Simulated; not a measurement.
# Single-point calculation of Lu$_{7}$Mo$_{8}$C$_{12}$

System: Lu$_{7}$Mo$_{8}$C$_{12}$ (defect cell, 27 atoms in the cell).
Method: DFT, PBEsol, plane waves, PAW, no spin polarisation.

The structure derives from a Materials Project entry.

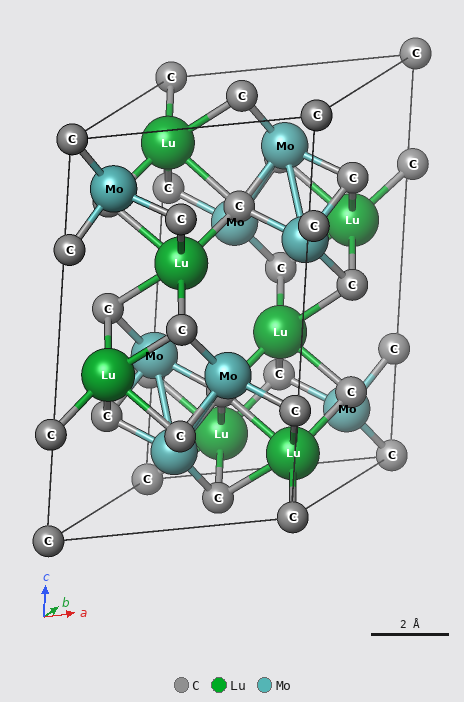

*The structure as given in the input (ball-and-stick view of the cell of the calculation, seen slightly off an axis). An atom can appear more than once, as a periodic image.*

## Input file
```yaml
crystal:
  lattice:
    - [1.8398139327, 3.2910779805, -5.2195792971]
    - [1.8398139327, -3.2910779805, -5.2195792971]
    - [-9.3012466225, 0.0, -5.1942057995]
  atoms:
    - { symbol: C, position: [0.5163666133, 0.0163666133, 0.2291071637] }
    - { symbol: C, position: [0.0139719094, 0.5139719094, 0.232891971] }
    - { symbol: C, position: [0.5059513949, 0.5194075351, 0.7242368456] }
    - { symbol: C, position: [0.0194075351, 0.0059513949, 0.7242368456] }
    - { symbol: C, position: [0.4803308887, 0.9803308887, 0.7767889358] }
    - { symbol: C, position: [0.9811416771, 0.4811416771, 0.7734085761] }
    - { symbol: C, position: [0.489335258, 0.4941712612, 0.2686456725] }
    - { symbol: C, position: [0.9941712612, 0.989335258, 0.2686456725] }
    - { symbol: C, position: [-0.0012238373, 0.4987761627, 0.5032024947] }
    - { symbol: C, position: [0.5024070394, 0.0024070394, 0.4973351087] }
    - { symbol: C, position: [0.0083255588, -0.0057037914, 0.0019100802] }
    - { symbol: C, position: [0.4942962086, 0.5083255588, 0.0019100802] }
    - { symbol: Lu, position: [0.1468114372, 0.6468114372, 0.8847605832] }
    - { symbol: Lu, position: [0.6533636635, 0.6511687809, 0.3829401735] }
    - { symbol: Lu, position: [0.1511687809, 0.1533636635, 0.3829401735] }
    - { symbol: Lu, position: [0.3551452864, 0.8551452864, 0.1166176012] }
    - { symbol: Lu, position: [0.8525475905, 0.3525475905, 0.1153262359] }
    - { symbol: Lu, position: [0.3499163563, 0.3446075565, 0.6194404034] }
    - { symbol: Lu, position: [0.8446075565, 0.8499163563, 0.6194404034] }
    - { symbol: Mo, position: [0.8513861128, 0.3513861128, 0.6477425834] }
    - { symbol: Mo, position: [0.3579123395, 0.8579123395, 0.6418604673] }
    - { symbol: Mo, position: [0.8646038892, 0.8587295993, 0.1474944619] }
    - { symbol: Mo, position: [0.3587295993, 0.3646038892, 0.1474944619] }
    - { symbol: Mo, position: [0.1442831559, 0.6442831559, 0.3557879686] }
    - { symbol: Mo, position: [0.6470911755, 0.1470911755, 0.3525473011] }
    - { symbol: Mo, position: [0.1363441558, 0.1325090109, 0.8497371277] }
    - { symbol: Mo, position: [0.6325090109, 0.6363441558, 0.8497371277] }
basis:
  ecutwfc: 420
  xc_grid: 2
kpoints:
  mp_grid: { grid: [4, 4, 2], shift: [0.5, 0.5, 0.5] }
hamiltonian:
  xc: pbesol
scf:
  occupations: { method: gaussian, width: 0.05 }
  n_extra_bands: 8
  convergence: { dr2_threshold: 1.0e-05 }
output:
  forces: true
  eigenvalues: true
accuracy: medium
```

Hardware: 8 threads of Arm Neoverse V2, 24 GiB of memory available, shared host.

Launched with:
```bash
dft run input.yaml --threads 8 --pin off --max-ram 14336MiB --backend cpu --events-out ev --progress --plain --runs-dir out
```

## What the program printed
```
Warning: scf.convergence.dr2_threshold = 1e-5 eV is looser than this run's default, which is 1e-7 eV or tighter. The error in the forces grows as the threshold's square root, so leave the key out unless less accurate forces are enough
scf.n_extra_bands = 8 over 168 filled bands (N_el = 335.0): the run solves 176 bands
Engine: dft, aarch64-unknown-linux-gnu
Pseudopotentials: kind: paw
Pseudopotential: C, paw, valence charge 4, recommended cutoff 420 eV (normal), C.paw
Pseudopotential: Lu, paw, valence charge 25, recommended cutoff 420 eV (normal), Lu.paw
Pseudopotential: Mo, paw, valence charge 14, recommended cutoff 420 eV (normal), Mo.paw
Functional definition: PBEsol
  exchange = pbesol_x
  correlation = pbesol_c
Crystal: 27 atoms, lattice volume = 382.456 Å³
Basis set: ecut = 420 eV, 7453 PW (Γ), exchange–correlation on 90×90×144 points (8 copies of the dense FFT grid, shifted against one another)
Bands: 176, of which v1, the nominal top of the filled ones, is band 168 counted from 1 (167 counted from 0)
Symmetry: 2 space group operations
Space group: Cm (ITA 8), of the structure as read, at distance tolerance 7.3e-5 Å
k-points: 10 of 32 (time reversal used)
Non-local potential: C, projectors of the file, l = 0: 2, l = 1: 2, l = 2: 1
Non-local potential: Lu, projectors of the file, l = 0: 3, l = 1: 2, l = 2: 2, l = 3: 3
Non-local potential: Mo, projectors of the file, l = 0: 3, l = 1: 2, l = 2: 2, l = 3: 1
PAW form: soft (Blöchl's): semilocal exchange-correlation on the pseudo side does not see the compensation charge
PAW frozen core: C, regenerated for the run's functional, and the local potential with it (the file was generated under x = pbe(κ = 0.804, μ = 0.2195149727645171), c = pbe(β = 0.06672455060314922))
PAW frozen core: Lu, regenerated for the run's functional, and the local potential with it (the file was generated under x = pbe(κ = 0.804, μ = 0.2195149727645171), c = pbe(β = 0.06672455060314922))
PAW frozen core: Mo, regenerated for the run's functional, and the local potential with it (the file was generated under x = pbe(κ = 0.804, μ = 0.2195149727645171), c = pbe(β = 0.06672455060314922))
PAW one-centre angular grid: C, 110 points (default); XC on 64 Gauss nodes
PAW one-centre angular grid: Lu, 590 points (default); XC on 64 Gauss nodes
PAW one-centre angular grid: Mo, 590 points (default); XC on 64 Gauss nodes
Initial density: superposition of atomic densities (neutral atoms: chi_scale 0, normalization atom), corrected by the library's trained network
Initial wavefunctions: pseudopotential atomic-orbital guess
Functional: x = pbesol(κ = 0.804, μ = 0.12345679012345678), c = pbesol(β = 0.046)
SCF iter   1: F=—  HF=-144426.793728 eV  |F-HF|=—  |Δ(HF+E_count)|=         —  Δρ=9.98e-3  dr2=7.83e-1  ethr=1.77e-3  ⟨swp⟩=6.7  Hψ=8234  notcnv=0
preconditioner: auto → LDOS  [insulator: Δε(μ)=0.063 eV  Ē_g=8.685 eV  σ=0.050 eV  W_gap=0.62  n_scr=122 (ndim 8)  ℏωp=30.4 eV  f_vac=0.023  D(μ)=3.92/eV (n_scr^D=20)  ε∞_Penn≈13.3  β→1.0]
SCF iter   2: F=—  HF=-144426.922708 eV  |F-HF|=—  |Δ(HF+E_count)|=   1.29e-1  Δρ=1.17e-2  dr2=2.51e0  ethr=2.34e-4  ⟨swp⟩=4.0  Hψ=5020  notcnv=0  defer=28  recentre
SCF iter   3: F=—  HF=-144426.647449 eV  |F-HF|=—  |Δ(HF+E_count)|=   2.75e-1  Δρ=2.85e-3  dr2=6.39e-2  ethr=2.34e-4  ⟨swp⟩=4.9  Hψ=3105  notcnv=0  defer=28
SCF iter   4: F=—  HF=-144426.639051 eV  |F-HF|=—  |Δ(HF+E_count)|=   8.40e-3  Δρ=7.70e-4  dr2=4.55e-3  ethr=1.91e-5  ⟨swp⟩=2.2  Hψ=3468  notcnv=0  defer=28
SCF iter   5: F=—  HF=-144426.637709 eV  |F-HF|=—  |Δ(HF+E_count)|=   1.34e-3  Δρ=4.54e-4  dr2=9.53e-4  ethr=1.36e-6  ⟨swp⟩=3.5  Hψ=4370  notcnv=0  defer=28
SCF iter   6: F=—  HF=-144426.637503 eV  |F-HF|=—  |Δ(HF+E_count)|=   2.06e-4  Δρ=1.10e-4  dr2=3.68e-5  ethr=2.84e-7  ⟨swp⟩=2.5  Hψ=3959  notcnv=0  defer=28
SCF iter   7: F=—  HF=-144426.637499 eV  |F-HF|=—  |Δ(HF+E_count)|=   3.51e-6  Δρ=6.03e-5  dr2=2.16e-5  ethr=2.99e-9  ⟨swp⟩=13.8  Hψ=13800  notcnv=0
SCF iter   8: F=-144426.637495 eV  HF=-144426.637497 eV  |F-HF|=1.93e-6  |Δ(HF+E_count)|=   2.58e-6  Δρ=1.97e-5  dr2=2.46e-6  ethr=2.99e-9  ⟨swp⟩=6.1  Hψ=10572  notcnv=0
SCF 1 converged in 8 iterations: F = -144426.637495 eV  dr2 = 2.46e-6
  greatest PAW one-centre occupation: 0.999 electrons in one spin orbital (limit 2), on the Mo atom at site 26 (counted from 0), in its partial waves of l = 0
SCF converged after 8 iterations
Free energy (F): -144426.637495 eV
Harris-Foulkes:  -144426.637497 eV  (|F-HF|=1.93e-6)
Internal energy: -144426.629992 eV  (E = F + TS)
E sigma→0 (E₀):  -144426.633743 eV
Entropy (-TS):   -0.007503 eV (-0.278 meV/atom)
Fermi energy:    15.834183 eV
--- Per-component energies (eV) ---
  E_band       = -129.299884
  E_kinetic    = 7551.668620
  E_local      = -57420.643283  (includes V_loc(G=0)·N_el)
  E_nonlocal   = 5531.984290
  E_hartree    = 23678.577291
  E_xc         = -3563.921318
  E_vxc        = -4364.655823  (∫ρ·V_xc dr)
  E_paw        = -77070.354465  (= ΣΔE_a)
  E_vpaw       = 1215.237370  (= ΣTr[D̂ρ^β])
  E_aug_tail   = 0.000517  (compensation charges beyond the density's cutoff)
  E_ewald      = -43144.214417
  E_core_change = 10.272774  (= ΣΔE_core)
  E_smearing   = -0.007503  (= −TS)
  E_closure    = 0.000000  (closes the sum)
  Σ components = -144426.637495   (vs F -144426.637495, Δ=0.00e0)
--- Forces (eV/Å), atoms counted from 1 ---
  atom   1  C     -0.00123557     0.00000000    -0.00271784
  atom   2  C     -0.00008221     0.00000000     0.00416205
  atom   3  C      0.00125363    -0.00075449     0.00110748
  atom   4  C      0.00125363     0.00075449     0.00110748
  atom   5  C      0.00106763    -0.00000000    -0.00203674
  atom   6  C     -0.00589206     0.00000000     0.00129869
  atom   7  C     -0.00266540    -0.00147825    -0.00109202
  atom   8  C     -0.00266540     0.00147825    -0.00109202
  atom   9  C      0.00210585    -0.00000000    -0.00022830
  atom  10  C      0.00628200     0.00000000    -0.00142969
  atom  11  C      0.00323754    -0.00512312    -0.00509440
  atom  12  C      0.00323754     0.00512312    -0.00509440
  atom  13  Lu    -0.00162172     0.00000000     0.00181387
  atom  14  Lu    -0.00055468     0.00259880    -0.00161964
  atom  15  Lu    -0.00055468    -0.00259880    -0.00161964
  atom  16  Lu     0.00468923    -0.00000000     0.00207365
  atom  17  Lu    -0.00134486    -0.00000000    -0.00074748
  atom  18  Lu     0.00161172    -0.00016150     0.00049842
  atom  19  Lu     0.00161172     0.00016150     0.00049842
  atom  20  Mo    -0.00161471     0.00000000    -0.00211585
  atom  21  Mo    -0.00165013     0.00000000    -0.00432021
  atom  22  Mo    -0.00247431     0.00185171     0.00443407
  atom  23  Mo    -0.00247431    -0.00185171     0.00443407
  atom  24  Mo     0.00306402    -0.00000000    -0.00060224
  atom  25  Mo    -0.00487833    -0.00000000     0.00171699
  atom  26  Mo    -0.00059358     0.00362391     0.00382406
  atom  27  Mo    -0.00059358    -0.00362391     0.00382406
  max |Σ_I F_I| component: 1.48e-3 eV/Å
--- Band table (eV; the first three rows and the last of 10) ---
  k-point 0: bands = ["-45.1647", "-45.1215", "-45.0869", "-45.0715", "-45.0598", "-44.9981", "-44.9868", "-44.9531", "-39.3331", "-39.2782", "-39.2664", "-39.2581", "-39.2372", "-39.2043", "-39.1847", "-19.6118", "-19.6021", "-19.5885", "-19.5628", "-19.5558", "-19.5189", "-19.3972", "-19.3279", "-19.3227", "-19.3113", "-19.3067", "-19.2412", "-19.2389", "-19.2334", "-19.1944", "-19.1279", "-19.1140", "-19.1048", "-19.0954", "-19.0532", "-19.0036", "-18.9938", "-18.9674", "-18.9377", "-10.3689",
      "-10.3395", "-10.2928", "-10.1936", "-10.1624", "-10.1500", "-10.1362", "-10.1042", "-10.0858", "-10.0493", "-10.0425", "-10.0283", "-10.0039", "-9.9751", "-9.9728", "-9.9329", "-9.8849", "-9.8763", "-9.8705", "-9.8498", "-9.7740", "3.9729", "4.5925", "5.1835", "5.3170", "5.3613", "5.4073", "5.6739", "5.7072", "5.8390", "5.8745", "6.1673", "6.3414", "9.8050", "9.9580", "10.1743", "10.3133", "10.3671", "10.6783", "10.8676", "11.1144",
      "11.4517", "11.4911", "11.4956", "11.6094", "11.6147", "11.6522", "11.6660", "11.6883", "11.7120", "11.7146", "11.7492", "11.7853", "11.7963", "11.8047", "11.8050", "11.8148", "11.8158", "11.8205", "11.8321", "11.8324", "11.8387", "11.8425", "11.8487", "11.8559", "11.8653", "11.8719", "11.8721", "11.8786", "11.8791", "11.8867", "11.8887", "11.8917", "11.8935", "11.9002", "11.9026", "11.9038", "11.9087", "11.9162", "11.9193", "11.9199",
      "11.9317", "11.9337", "11.9352", "11.9439", "11.9491", "11.9536", "11.9577", "11.9598", "11.9658", "11.9834", "12.0134", "12.0463", "12.0472", "12.0641", "12.1083", "12.1240", "12.2136", "12.2260", "12.2631", "12.2737", "12.3204", "12.3689", "12.4842", "12.6511", "12.6629", "12.7184", "12.7948", "12.8565", "12.9600", "13.1494", "13.2849", "13.5209", "13.7078", "14.0572", "14.0711", "14.5121", "14.5530", "14.6170", "14.7036", "14.8597",
      "14.9372", "15.0009", "15.0263", "15.1775", "15.3859", "15.4466", "15.6484", "15.8765", "16.0511", "16.7088", "16.9069", "17.0593", "17.1876", "17.2215", "17.3897", "17.4636"]
  k-point 1: bands = ["-45.1647", "-45.1215", "-45.0869", "-45.0715", "-45.0598", "-44.9981", "-44.9868", "-44.9531", "-39.3331", "-39.2782", "-39.2664", "-39.2581", "-39.2372", "-39.2043", "-39.1847", "-19.6117", "-19.6020", "-19.5884", "-19.5630", "-19.5558", "-19.5189", "-19.3970", "-19.3279", "-19.3228", "-19.3113", "-19.3069", "-19.2412", "-19.2388", "-19.2334", "-19.1944", "-19.1279", "-19.1140", "-19.1048", "-19.0954", "-19.0532", "-19.0036", "-18.9938", "-18.9674", "-18.9377", "-10.3685",
      "-10.3394", "-10.2939", "-10.2021", "-10.1598", "-10.1401", "-10.1370", "-10.1071", "-10.0813", "-10.0493", "-10.0407", "-10.0215", "-10.0027", "-9.9876", "-9.9729", "-9.9420", "-9.8853", "-9.8704", "-9.8680", "-9.8500", "-9.7739", "4.0132", "4.5000", "5.2133", "5.3363", "5.3612", "5.4087", "5.6786", "5.7065", "5.8704", "5.8827", "6.1696", "6.2960", "9.7892", "9.9352", "10.1949", "10.2116", "10.4667", "10.7587", "10.8423", "11.1671",
      "11.4445", "11.4786", "11.5188", "11.5279", "11.5994", "11.6469", "11.6528", "11.6765", "11.6796", "11.7113", "11.7387", "11.7773", "11.7958", "11.8039", "11.8130", "11.8147", "11.8236", "11.8289", "11.8341", "11.8362", "11.8385", "11.8462", "11.8484", "11.8588", "11.8643", "11.8693", "11.8758", "11.8797", "11.8804", "11.8901", "11.8901", "11.8931", "11.8977", "11.8997", "11.9014", "11.9032", "11.9095", "11.9173", "11.9195", "11.9226",
      "11.9244", "11.9280", "11.9401", "11.9456", "11.9548", "11.9565", "11.9601", "11.9671", "11.9671", "11.9809", "12.0135", "12.0228", "12.0442", "12.0695", "12.1203", "12.1393", "12.1815", "12.2145", "12.2618", "12.3337", "12.3593", "12.4103", "12.5045", "12.5780", "12.5889", "12.7182", "12.7869", "12.8792", "12.9824", "13.3234", "13.3560", "13.4807", "13.5692", "14.0661", "14.0770", "14.4465", "14.4754", "14.5859", "14.7100", "14.9043",
      "14.9549", "15.0017", "15.0022", "15.1490", "15.3902", "15.4976", "15.7861", "15.8268", "16.0137", "16.8275", "16.8821", "16.9350", "17.0166", "17.2285", "17.3645", "17.4594"]
  k-point 2: bands = ["-45.1603", "-45.1292", "-45.0829", "-45.0722", "-45.0557", "-45.0110", "-44.9774", "-44.9537", "-39.3331", "-39.2754", "-39.2644", "-39.2610", "-39.2393", "-39.2015", "-39.1875", "-19.6100", "-19.5928", "-19.5679", "-19.5536", "-19.5365", "-19.4885", "-19.3947", "-19.3647", "-19.3418", "-19.3125", "-19.2929", "-19.2731", "-19.2417", "-19.2409", "-19.1833", "-19.1504", "-19.1289", "-19.1098", "-19.0726", "-19.0440", "-19.0230", "-19.0116", "-18.9447", "-18.9268", "-10.3103",
      "-10.2787", "-10.2319", "-10.1860", "-10.1597", "-10.1491", "-10.1394", "-10.0998", "-10.0847", "-10.0616", "-10.0517", "-10.0332", "-10.0122", "-9.9958", "-9.9652", "-9.9566", "-9.9395", "-9.9275", "-9.8695", "-9.8631", "-9.8392", "4.3065", "4.8727", "5.1655", "5.2562", "5.3340", "5.4513", "5.5028", "5.7029", "5.7695", "5.9214", "6.1885", "6.2686", "10.1621", "10.2698", "10.3696", "10.4571", "10.5888", "10.8331", "10.9843", "11.1422",
      "11.2377", "11.3109", "11.3721", "11.4020", "11.4632", "11.5127", "11.6056", "11.6427", "11.6826", "11.7145", "11.7553", "11.7723", "11.7803", "11.7964", "11.8002", "11.8029", "11.8154", "11.8211", "11.8241", "11.8324", "11.8374", "11.8423", "11.8465", "11.8516", "11.8564", "11.8617", "11.8669", "11.8682", "11.8750", "11.8768", "11.8838", "11.8887", "11.8918", "11.8945", "11.9013", "11.9031", "11.9060", "11.9106", "11.9170", "11.9202",
      "11.9225", "11.9321", "11.9363", "11.9434", "11.9474", "11.9501", "11.9514", "11.9629", "11.9658", "11.9831", "11.9971", "12.0143", "12.0208", "12.0489", "12.0925", "12.1087", "12.1333", "12.1916", "12.2591", "12.3151", "12.4045", "12.5547", "12.5702", "12.6120", "12.6465", "12.6864", "12.7553", "12.8281", "13.0354", "13.2545", "13.3878", "13.5461", "13.6537", "13.7701", "13.9057", "14.1814", "14.4402", "14.4664", "14.5454", "14.6658",
      "14.8259", "14.9548", "15.0301", "15.1200", "15.2607", "15.4837", "15.7422", "15.9750", "16.1162", "16.4663", "16.6024", "16.6314", "16.8571", "16.9584", "17.1017", "17.2691"]
  k-point 9: bands = ["-45.1603", "-45.1292", "-45.0829", "-45.0722", "-45.0557", "-45.0110", "-44.9774", "-44.9537", "-39.3331", "-39.2754", "-39.2645", "-39.2610", "-39.2393", "-39.2016", "-39.1875", "-19.6097", "-19.5924", "-19.5677", "-19.5530", "-19.5362", "-19.4881", "-19.3937", "-19.3643", "-19.3418", "-19.3122", "-19.2924", "-19.2728", "-19.2413", "-19.2400", "-19.1831", "-19.1501", "-19.1288", "-19.1093", "-19.0724", "-19.0438", "-19.0229", "-19.0115", "-18.9445", "-18.9266", "-10.3146",
      "-10.2826", "-10.2365", "-10.1979", "-10.1626", "-10.1491", "-10.1399", "-10.1054", "-10.0824", "-10.0635", "-10.0499", "-10.0366", "-10.0112", "-9.9975", "-9.9764", "-9.9522", "-9.9402", "-9.9273", "-9.8741", "-9.8597", "-9.8378", "4.7559", "4.9743", "5.0904", "5.1223", "5.2812", "5.4429", "5.5088", "5.6748", "5.7615", "5.9798", "6.0701", "6.2618", "10.2339", "10.4046", "10.5486", "10.6538", "10.8213", "10.9162", "11.0605", "11.0877",
      "11.1863", "11.2950", "11.3286", "11.3504", "11.3879", "11.4245", "11.4770", "11.6012", "11.6359", "11.6695", "11.7234", "11.7541", "11.7634", "11.7831", "11.7913", "11.8010", "11.8109", "11.8138", "11.8259", "11.8307", "11.8355", "11.8393", "11.8460", "11.8498", "11.8567", "11.8604", "11.8638", "11.8691", "11.8705", "11.8744", "11.8819", "11.8848", "11.8859", "11.8923", "11.8971", "11.9049", "11.9057", "11.9120", "11.9205", "11.9213",
      "11.9238", "11.9305", "11.9323", "11.9385", "11.9419", "11.9492", "11.9508", "11.9609", "11.9661", "11.9764", "12.0002", "12.0082", "12.0212", "12.0395", "12.0453", "12.0978", "12.1105", "12.2486", "12.2979", "12.3453", "12.4551", "12.4886", "12.5103", "12.5698", "12.6107", "12.6660", "12.7616", "12.8211", "13.1174", "13.1954", "13.3452", "13.5542", "13.6110", "13.7092", "13.8079", "14.1973", "14.4168", "14.6238", "14.6885", "14.7418",
      "14.8410", "14.9179", "14.9927", "15.1813", "15.3466", "15.6216", "15.7297", "15.9946", "16.0132", "16.2203", "16.3827", "16.4902", "16.5537", "16.8071", "16.8642", "17.1250"]
```

## Results in brief

- outcome: converged
- electrons treated: 335
- free energy: −144426.6375 eV
- Fermi energy: 15.834 eV
- gap on the k-point mesh: none (metallic)
- largest force (length of the vector): 0.008 eV/Å
- wall time: 24 s (CPU time 3.2 min)
- peak memory: 2.8 GiB

## Notes

Settings chosen away from the usual ones: scf.n_extra_bands set to 8; scf.convergence.dr2_threshold set to 1e-05; accuracy set to medium. These settings are looser than, or depart from, a standard set-up, so the numbers are not reference values for this system. The program warns: the SCF threshold is loose for the printed forces.
